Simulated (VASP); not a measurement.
# Band-edge properties of ZrSe2, part 6 of 10

Wanted: where the band edges of ZrSe2 lie, how heavy the carriers are and how strain moves the gap. The start is a cell from a database of measured crystal structures.

VASP 6.6.1, plane waves and PAW; the level of theory is named at each step.

So far, least gap on mesh and path (eV): step 3 (bands on a dense mesh, PBE) 0.299; step 5 (bands with spin-orbit coupling, PBE, spin-orbit coupling) 0.161; step 8 (bands on the mesh of the strain series, PBE) 0.296.

The database entry behind the starting cell differs from later determinations by our own check (c about 0.8 % long), so it need not match the best structure at ambient conditions.

## (9) Strained cell, atoms relaxed, strain hydrostatic -0.5 %

Level of this step: PBE; plane waves and PAW (Zr_sv, Se) (VASP).

Strain can move atoms inside the cell where symmetry leaves them free, so a relaxation comes before the gap is read.

Input file INCAR:

```
SYSTEM = ZrSe2
PREC = Accurate
ENCUT = 400
EDIFF = 1E-06
NELM = 100
ISMEAR = 0
SIGMA = 0.02
LREAL = .FALSE.
ALGO = Normal
GGA = PE
NBANDS = 18
LASPH = .TRUE.
LORBIT = 11
LWAVE = .FALSE.
LCHARG = .FALSE.
KPAR = 4
IBRION = 2
NSW = 30
ISIF = 2
EDIFFG = -0.003
```

Input file POSCAR:

```
ZrSe2
1.0
    3.7790100000      0.0000000000      0.0000000000
   -1.8895050000      3.2727181800      0.0000000000
    0.0000000000      0.0000000000      6.1610400000
Zr Se
1 2
Direct
    0.0000000000      0.0000000000      0.0000000000
    0.3333330000      0.6666670000      0.2546983659
    0.6666670000      0.3333330000      0.7453016341
```

Input file KPOINTS:

```
Automatic mesh
0
Gamma
8 8 6
0 0 0
```

The projector-augmented-wave data sets are Zr_sv and Se (PBE family, release 64).

Launch:

```bash
mpirun -np 4 vasp_std
```

The log of the run:

```text
[... set-up lines as in an earlier step ...]
 entering main loop
       N       E                     dE             d eps       ncg     rms          rms(c)
DAV:   1     0.141261739735E+03    0.14126E+03   -0.10143E+04  1800   0.992E+02
DAV:   2    -0.133550153705E+02   -0.15462E+03   -0.15196E+03  2370   0.253E+02
DAV:   3    -0.210253523525E+02   -0.76703E+01   -0.76387E+01  2888   0.511E+01
DAV:   4    -0.211546123881E+02   -0.12926E+00   -0.12909E+00  2562   0.619E+00
DAV:   5    -0.211577462141E+02   -0.31338E-02   -0.31329E-02  2694   0.720E-01    0.132E+01
DAV:   6    -0.196188008895E+02    0.15389E+01   -0.55461E+00  2032   0.128E+01    0.531E+00
DAV:   7    -0.195631859045E+02    0.55615E-01   -0.44060E-01  2212   0.366E+00    0.264E+00
DAV:   8    -0.195619945021E+02    0.11914E-02   -0.91016E-02  2392   0.178E+00    0.480E-01
DAV:   9    -0.195629780008E+02   -0.98350E-03   -0.10359E-02  2128   0.707E-01    0.241E-01
DAV:  10    -0.195632649710E+02   -0.28697E-03   -0.88598E-04  2586   0.230E-01    0.941E-02
DAV:  11    -0.195632449371E+02    0.20034E-04   -0.32171E-05  2292   0.376E-02    0.256E-02
DAV:  12    -0.195632552851E+02   -0.10348E-04   -0.25541E-05  2000   0.305E-02    0.893E-03
DAV:  13    -0.195632561491E+02   -0.86408E-06   -0.10075E-06  1660   0.581E-03
   1 F= -.19563256E+02 E0= -.19563256E+02  d E =-.195633E+02
 curvature:   0.00 expect dE= 0.000E+00 dE for cont linesearch  0.000E+00
 trial: gam= 0.00000 g(F)=  0.254E-02 g(S)=  0.000E+00 ort = 0.000E+00 (trialstep = 0.100E+01)
 search vector abs. value=  0.254E-02
 bond charge predicted
       N       E                     dE             d eps       ncg     rms          rms(c)
DAV:   1    -0.195648713611E+02   -0.16161E-02   -0.10667E-01  1812   0.143E+00    0.159E-01
DAV:   2    -0.195651533520E+02   -0.28199E-03   -0.38202E-03  2136   0.291E-01    0.729E-02
DAV:   3    -0.195651477658E+02    0.55862E-05   -0.42953E-05  2646   0.390E-02    0.433E-02
DAV:   4    -0.195651446581E+02    0.31077E-05   -0.17228E-05  2088   0.226E-02    0.451E-03
DAV:   5    -0.195651442594E+02    0.39871E-06   -0.36915E-06  1964   0.109E-02
   2 F= -.19565144E+02 E0= -.19565144E+02  d E =-.188811E-02
 trial-energy change:   -0.001888  1 .order   -0.001893   -0.002536   -0.001250
 step:   2.0149(harm=  1.9714)  dis= 0.01576  next Energy=   -19.565774 (dE=-0.252E-02)
 bond charge predicted
       N       E                     dE             d eps       ncg     rms          rms(c)
DAV:   1    -0.195654716430E+02   -0.32698E-03   -0.10974E-01  1810   0.145E+00    0.162E-01
DAV:   2    -0.195657621108E+02   -0.29047E-03   -0.39420E-03  2126   0.295E-01    0.733E-02
DAV:   3    -0.195657562588E+02    0.58519E-05   -0.44190E-05  2646   0.395E-02    0.434E-02
DAV:   4    -0.195657531090E+02    0.31499E-05   -0.17712E-05  2086   0.228E-02    0.449E-03
DAV:   5    -0.195657527055E+02    0.40347E-06   -0.40876E-06  1964   0.115E-02
   3 F= -.19565753E+02 E0= -.19565753E+02  d E =-.249656E-02
 curvature:  -0.98 expect dE=-0.841E-06 dE for cont linesearch -0.841E-06
 trial: gam= 0.00000 g(F)=  0.855E-06 g(S)=  0.000E+00 ort =-0.466E-04 (trialstep = 0.120E+01)
 search vector abs. value=  0.855E-06
 reached required accuracy - stopping structural energy minimisation
```

Elapsed: 17 s, on 4 MPI ranks of Intel Xeon 6975P-C (Granite Rapids), shared host; peak memory 0.76 GiB.

Parts of OUTCAR (step 9):

```text
   ENCUT  =  400.0 eV  29.40 Ry    5.42 a.u.   6.16  6.16 10.05*2*pi/ulx,y,z

   NELECT =      24.0000    total number of electrons

 E-fermi :   4.5699

 k-point     1 :       0.0000    0.0000    0.0000
  band No.  band energies     occupation
    ...
      8       1.8012      2.00000
      9       1.8012      2.00000
     10       4.4066      2.00000
     11       4.4066      2.00000
     12       4.4546      2.00000
     13       5.4853      0.00000
     14       5.4853      0.00000
     15       5.8695      0.00000
     16       8.5863      0.00000
     17       8.5863      0.00000
    ...

  Total        0.4781940      0.4781939      0.7747616      0.0000000      0.0000000      0.0000000
  in kB       10.0548136     10.0548106     16.2906332      0.0000000      0.0000000      0.0000000
  external PRESSURE =      12.1334192 kB  Pullay stress =       0.0000000 kB

 POSITION                                       TOTAL-FORCE (eV/Angst)
 -----------------------------------------------------------------------------------
      0.00000      0.00000      0.00000         0.000000      0.000000      0.000000
     -0.00000      2.18181      1.58497        -0.000000      0.000000     -0.002977
      1.88951      1.09090      4.57607         0.000000     -0.000000      0.002977
 -----------------------------------------------------------------------------------
    total drift:                               -0.000000     -0.000000      0.000000

  FREE ENERGIE OF THE ION-ELECTRON SYSTEM (eV)
  ---------------------------------------------------
  free  energy   TOTEN  =       -19.5657527055 eV

  energy  without entropy=      -19.5657527055  energy(sigma->0) =      -19.56575271

[... 4 parts as in an earlier step ...]

[... 13 further parts left out ...]
```

CONTCAR:

```
ZrSe2
   1.00000000000000
     3.7790100000000000    0.0000000000000000    0.0000000000000000
    -1.8895050000000000    3.2727181800000000    0.0000000000000000
     0.0000000000000000    0.0000000000000000    6.1610399999999998
  Zr              Se
     1     2
Direct
     0.0000000000000000    0.0000000000000000    0.0000000000000000
     0.3333330000000032    0.6666669999999968    0.2572560891990952
     0.6666669999999968    0.3333330000000032    0.7427439108009047
```

Relaxation path:

| step | energy less that of the first step (eV) | largest force (eV/Å) |
| --- | --- | --- |
| 1 | 0.0000 | 0.1621 |
| 2 | -0.0019 | 0.0799 |
| 3 | -0.0025 | 0.0030 |

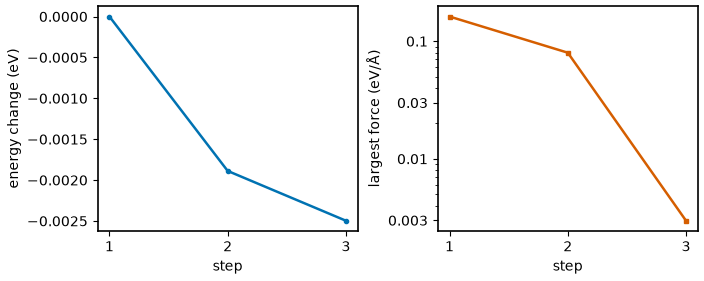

Energy and largest force along the relaxation.

The atoms that moved most (Å):

| atom | dx | dy | dz | length |
| --- | --- | --- | --- | --- |
| Se3 | 0.000 | 0.000 | -0.016 | 0.016 |
| Se2 | 0.000 | 0.000 | 0.016 | 0.016 |

The relaxed structure:

```cif
data_structure
_symmetry_space_group_name_H-M 'P 1'
_symmetry_Int_Tables_number 1
_cell_length_a 3.7790
_cell_length_b 3.7790
_cell_length_c 6.1610
_cell_angle_alpha 90.000
_cell_angle_beta 90.000
_cell_angle_gamma 120.000
_cell_volume 76.20
loop_
_atom_site_label
_atom_site_type_symbol
_atom_site_fract_x
_atom_site_fract_y
_atom_site_fract_z
_atom_site_occupancy
Zr1 Zr 0.00000 0.00000 0.00000 1
Se2 Se 0.33333 0.66667 0.25726 1
Se3 Se 0.66667 0.33333 0.74274 1
```

This step gave:

| Item | Value |
| --- | --- |
| SCF cycles | 23 |
| bands | 18 |
| Fermi energy | 4.570 eV |
| pressure | 1.213 GPa |
| valence top at k | 0, 0, 0 |
| gap on the k-mesh | 0.2311 eV |
| least direct gap on the k-mesh | 1.031 eV |

The relaxation ends 0.8 meV an atom lower, with a largest force of 0.0030 eV/Å.

## (10) Bands of the strained cell, strain hydrostatic -0.5 %

The gap is read at the strained, relaxed geometry.

Edit INCAR of step 9 so:

```diff
@@ -10,3 +10,3 @@
 GGA = PE
-NBANDS = 18
+NBANDS = 25
 LASPH = .TRUE.
@@ -16,5 +16,2 @@
 KPAR = 4
-IBRION = 2
-NSW = 30
 ISIF = 2
-EDIFFG = -0.003
```

Input file POSCAR:

```
ZrSe2
1.0
    3.7790100000      0.0000000000      0.0000000000
   -1.8895050000      3.2727181800      0.0000000000
    0.0000000000      0.0000000000      6.1610400000
Zr Se
1 2
Direct
    0.0000000000      0.0000000000      0.0000000000
    0.3333330000      0.6666670000      0.2572560892
    0.6666670000      0.3333330000      0.7427439108
```

KPOINTS is that of step 9.

Input file KPOINTS_OPT:

```
Line mode
16
Line-mode
Reciprocal
  0.00000000   0.00000000   0.00000000 GAMMA
  0.50000000   0.00000000   0.00000000 M

  0.50000000   0.00000000   0.00000000 M
  0.33333333   0.33333333   0.00000000 K

  0.33333333   0.33333333   0.00000000 K
  0.00000000   0.00000000   0.00000000 GAMMA

  0.00000000   0.00000000   0.00000000 GAMMA
  0.00000000   0.00000000   0.50000000 A

  0.00000000   0.00000000   0.50000000 A
  0.50000000   0.00000000   0.50000000 L

  0.50000000   0.00000000   0.50000000 L
  0.33333333   0.33333333   0.50000000 H

  0.33333333   0.33333333   0.50000000 H
  0.00000000   0.00000000   0.50000000 A

  0.50000000   0.00000000   0.50000000 L
  0.50000000   0.00000000   0.00000000 M

  0.33333333   0.33333333   0.00000000 K
  0.33333333   0.33333333   0.50000000 H
```

Launch:

```bash
mpirun -np 4 vasp_std
```

The log of the run:

```text
[... set-up lines as in an earlier step ...]
 entering main loop
       N       E                     dE             d eps       ncg     rms          rms(c)
DAV:   1     0.129554484107E+03    0.12955E+03   -0.97439E+03  2508   0.715E+02
DAV:   2    -0.137451613412E+02   -0.14330E+03   -0.13847E+03  3121   0.198E+02
DAV:   3    -0.210303623955E+02   -0.72852E+01   -0.72118E+01  3876   0.389E+01
DAV:   4    -0.211740843712E+02   -0.14372E+00   -0.14352E+00  3256   0.476E+00
DAV:   5    -0.211756204279E+02   -0.15361E-02   -0.15359E-02  3459   0.466E-01    0.129E+01
DAV:   6    -0.196319835762E+02    0.15436E+01   -0.41911E+00  2653   0.922E+00    0.519E+00
DAV:   7    -0.195674184761E+02    0.64565E-01   -0.28804E-01  2795   0.265E+00    0.267E+00
DAV:   8    -0.195647975306E+02    0.26209E-02   -0.64377E-02  3138   0.133E+00    0.467E-01
DAV:   9    -0.195654702347E+02   -0.67270E-03   -0.81270E-03  2828   0.507E-01    0.224E-01
DAV:  10    -0.195657483087E+02   -0.27807E-03   -0.66250E-04  3098   0.156E-01    0.845E-02
DAV:  11    -0.195657337758E+02    0.14533E-04   -0.45998E-05  3044   0.327E-02    0.249E-02
DAV:  12    -0.195657514919E+02   -0.17716E-04   -0.22016E-05  2742   0.231E-02    0.729E-03
DAV:  13    -0.195657522169E+02   -0.72503E-06   -0.92389E-07  2847   0.433E-03
   1 F= -.19565752E+02 E0= -.19565752E+02  d E =-.265755E-11
 Start KPOINTS_OPT (optional k-point list driver)
k-point batch [1-50\144]
       N       E                     dE             ncg
DAV:   1    -0.424323741190E+04   -0.27869E+05     2516
DAV:   2    -0.114624743084E+05   -0.72192E+04     3132
DAV:   3    -0.118182685431E+05   -0.35579E+03     3822
DAV:   4    -0.118261577593E+05   -0.78892E+01     3320
DAV:   5    -0.118262472262E+05   -0.89467E-01     3382
DAV:   6    -0.118262485728E+05   -0.13465E-02     3396
DAV:   7    -0.118262485954E+05   -0.22601E-04     2983
DAV:   8    -0.118262485960E+05   -0.65667E-06     2160
[...]
k-point batch [101-144\144]
       N       E                     dE             ncg
DAV:   1     0.506716531779E+03   -0.32759E+05     2248
DAV:   2    -0.553652985791E+04   -0.60432E+04     2732
DAV:   3    -0.584003115129E+04   -0.30350E+03     3380
DAV:   4    -0.584718026540E+04   -0.71491E+01     2837
DAV:   5    -0.584727511015E+04   -0.94845E-01     2988
DAV:   6    -0.584727652704E+04   -0.14169E-02     2895
DAV:   7    -0.584727654934E+04   -0.22298E-04     2626
DAV:   8    -0.584727655004E+04   -0.70436E-06     1931
```

The job ended after 27 s (4 MPI ranks; peak memory 0.93 GiB; 88 s of CPU time).

From OUTCAR (step 10):

```text
   NELECT =      24.0000    total number of electrons

 E-fermi :   4.6024

 k-point     1 :       0.0000    0.0000    0.0000
  band No.  band energies     occupation
    ...
      8       1.8011      2.00000
      9       1.8011      2.00000
     10       4.4064      2.00000
     11       4.4064      2.00000
     12       4.4544      2.00000
     13       5.4853      0.00000
     14       5.4853      0.00000
     15       5.8695      0.00000
     16       8.5862      0.00000
     17       8.5862      0.00000
    ...

  Total        0.4786895      0.4786893      0.7740009      0.0000000     -0.0000000      0.0000000
  in kB       10.0652320     10.0652291     16.2746396      0.0000000     -0.0000000      0.0000000
  external PRESSURE =      12.1350335 kB  Pullay stress =       0.0000000 kB

 POSITION                                       TOTAL-FORCE (eV/Angst)
 -----------------------------------------------------------------------------------
      0.00000      0.00000      0.00000         0.000000      0.000000      0.000000
     -0.00000      2.18181      1.58497        -0.000000     -0.000000     -0.002980
      1.88951      1.09090      4.57607         0.000000      0.000000      0.002980
 -----------------------------------------------------------------------------------
    total drift:                               -0.000000     -0.000000      0.000000

  FREE ENERGIE OF THE ION-ELECTRON SYSTEM (eV)
  ---------------------------------------------------
  free  energy   TOTEN  =       -19.5657522169 eV

  energy  without entropy=      -19.5657522169  energy(sigma->0) =      -19.56575222

[... 8 parts as in an earlier step ...]

[... 9 further parts left out ...]
```

This step gave:

| Quantity | Value |
| --- | --- |
| SCF cycles | 13 |
| bands | 25 |
| Fermi energy | 4.602 eV |
| pressure | 1.214 GPa |
| least gap on mesh and path | 0.2312 eV |
| least direct gap on mesh and path | 1.031 eV |

The electronic bands at the labelled points (eV, zero at the valence-band top; v1 is the highest filled band, c1 the lowest empty one):

| point | v4 | v3 | v2 | v1 | c1 | c2 | c3 | c4 |
| --- | --- | --- | --- | --- | --- | --- | --- | --- |
| Γ | -2.65 | -0.05 | -0.05 | 0.00 | 1.03 | 1.03 | 1.42 | 4.13 |
| M | -2.76 | -2.48 | -2.27 | -1.39 | 0.44 | 2.53 | 2.90 | 4.71 |
| K | -3.61 | -2.38 | -2.38 | -1.79 | 1.74 | 2.56 | 2.56 | 3.97 |
| Γ | -2.65 | -0.05 | -0.05 | 0.00 | 1.03 | 1.03 | 1.42 | 4.13 |
| A | -2.59 | -2.24 | -0.25 | -0.25 | 1.00 | 1.00 | 1.84 | 4.58 |
| L | -2.69 | -2.62 | -1.01 | -1.01 | 0.23 | 2.52 | 2.88 | 4.31 |
| H | -3.36 | -2.50 | -2.07 | -2.07 | 1.80 | 2.09 | 2.09 | 4.86 |
| A | -2.59 | -2.24 | -0.25 | -0.25 | 1.00 | 1.00 | 1.84 | 4.58 |
| jump to L | -2.69 | -2.62 | -1.01 | -1.01 | 0.23 | 2.52 | 2.88 | 4.31 |
| M | -2.76 | -2.48 | -2.27 | -1.39 | 0.44 | 2.53 | 2.90 | 4.71 |
| jump to K | -3.61 | -2.38 | -2.38 | -1.79 | 1.74 | 2.56 | 2.56 | 3.97 |
| H | -3.36 | -2.50 | -2.07 | -2.07 | 1.80 | 2.09 | 2.09 | 4.86 |

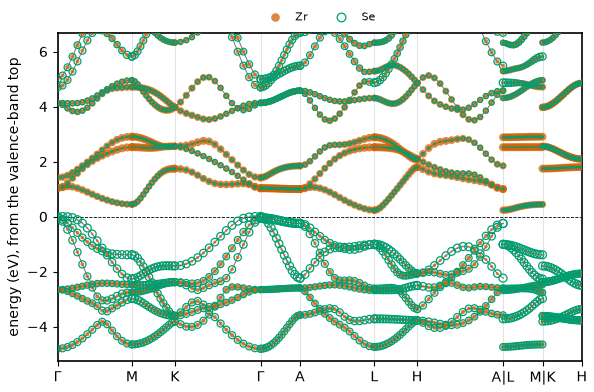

Electronic bands along the path; dots are coloured as in the legend, and their area grows with the weight.

For the least gap on mesh and path, step 8 gave 0.296 eV; this run, with strain hydrostatic -0.5 %, gives 0.231 eV.

## (11) Strained cell, atoms relaxed, strain hydrostatic 0.5 %

Edit INCAR of step 10 so:

```diff
@@ -10,3 +10,3 @@
 GGA = PE
-NBANDS = 25
+NBANDS = 18
 LASPH = .TRUE.
@@ -16,2 +16,5 @@
 KPAR = 4
+IBRION = 2
+NSW = 30
 ISIF = 2
+EDIFFG = -0.003
```

Input file POSCAR:

```
ZrSe2
1.0
    3.8169900000      0.0000000000      0.0000000000
   -1.9084950000      3.3056098200      0.0000000000
    0.0000000000      0.0000000000      6.2229600000
Zr Se
1 2
Direct
    0.0000000000      0.0000000000      0.0000000000
    0.3333330000      0.6666670000      0.2546983659
    0.6666670000      0.3333330000      0.7453016341
```

KPOINTS is that of step 10.

Launch:

```bash
mpirun -np 4 vasp_std
```

The log of the run:

```text
[... set-up lines as in an earlier step ...]
 entering main loop
       N       E                     dE             d eps       ncg     rms          rms(c)
DAV:   1     0.144402177025E+03    0.14440E+03   -0.10241E+04  1800   0.998E+02
DAV:   2    -0.129794434085E+02   -0.15738E+03   -0.15479E+03  2330   0.253E+02
DAV:   3    -0.211050326102E+02   -0.81256E+01   -0.80873E+01  2912   0.528E+01
DAV:   4    -0.212725501065E+02   -0.16752E+00   -0.16733E+00  2542   0.673E+00
[...]
DAV:  12    -0.195746272268E+02   -0.96836E-05   -0.22984E-05  1998   0.284E-02    0.899E-03
DAV:  13    -0.195746286309E+02   -0.14042E-05   -0.22871E-06  2172   0.864E-03    0.203E-03
DAV:  14    -0.195746286147E+02    0.16207E-07   -0.30744E-07  1188   0.301E-03
   1 F= -.19574629E+02 E0= -.19574629E+02  d E =-.195746E+02
[...]
2 F= -.19576298E+02 E0= -.19576298E+02  d E =-.166890E-02
[...]
3 F= -.19576926E+02 E0= -.19576926E+02  d E =-.229788E-02
[...]
4 F= -.19576931E+02 E0= -.19576931E+02  d E =-.230248E-02
[...]
reached required accuracy - stopping structural energy minimisation
```

It took 23 s on 4 MPI ranks; peak memory 0.79 GiB; 72 s of CPU time.

OUTCAR, selected parts (step 11):

```text
  Total       -0.1611178     -0.1611177      0.5670116      0.0000000      0.0000000      0.0000000
  in kB       -3.2876411     -3.2876401     11.5699881      0.0000000      0.0000000      0.0000000
  external PRESSURE =       1.6649023 kB  Pullay stress =       0.0000000 kB

 POSITION                                       TOTAL-FORCE (eV/Angst)
 -----------------------------------------------------------------------------------
      3.81699      0.00000      0.00000        -0.000000      0.000000      0.000000
     -0.00000      2.20374      1.56980        -0.000000      0.000000     -0.000324
      1.90850      1.10187      4.65316         0.000000     -0.000000      0.000324
 -----------------------------------------------------------------------------------
    total drift:                                0.000000      0.000000     -0.000000

  FREE ENERGIE OF THE ION-ELECTRON SYSTEM (eV)
  ---------------------------------------------------
  free  energy   TOTEN  =       -19.5769310929 eV

  energy  without entropy=      -19.5769310929  energy(sigma->0) =      -19.57693109

[... 2 parts as in an earlier step ...]

[... 2 further parts left out ...]
[key lines of the parts left out:]
E-fermi :   4.3195
```

Relaxation path:

| step | energy less that of the first step (eV) | largest force (eV/Å) |
| --- | --- | --- |
| 1 | 0.0000 | 0.1504 |
| 2 | -0.0017 | 0.0785 |
| 3 | -0.0023 | 0.0061 |
| 4 | -0.0023 | 0.0003 |

The atoms that moved most (Å):

| atom | dx | dy | dz | length |
| --- | --- | --- | --- | --- |
| Se2 | 0.000 | 0.000 | -0.015 | 0.015 |
| Se3 | 0.000 | 0.000 | 0.015 | 0.015 |

Final coordinates:

```xyz
3
Lattice="3.8170 0.0000 0.0000 -1.9085 3.3056 0.0000 0.0000 0.0000 6.2230" Properties=species:S:1:pos:R:3 pbc="T T T"
Zr    0.0000    0.0000    0.0000
Se    0.0000    2.2037    1.5698
Se    1.9085    1.1019    4.6532
```

The relaxation ends 0.8 meV an atom lower, with a largest force of 3.2e-4 eV/Å.

(Continued in part 7 of 10.)

[Lines on the potential files, build, host, timing and source positions are cut from VASP's logs without a mark.]

[Logs are printed without paths, hosts, clocks, repeated set-up lines and the standing remarks that a program may print on its own settings, such as how far it seeks lower states.]

[Hosts, paths, dates, database ids (printed as entryN), source tags and the programs' standing remarks are cut or masked in the printed files.]

[In band tables of VASP the shares of atoms and orbitals are scaled to a sum of 1 inside the atoms' spheres.]
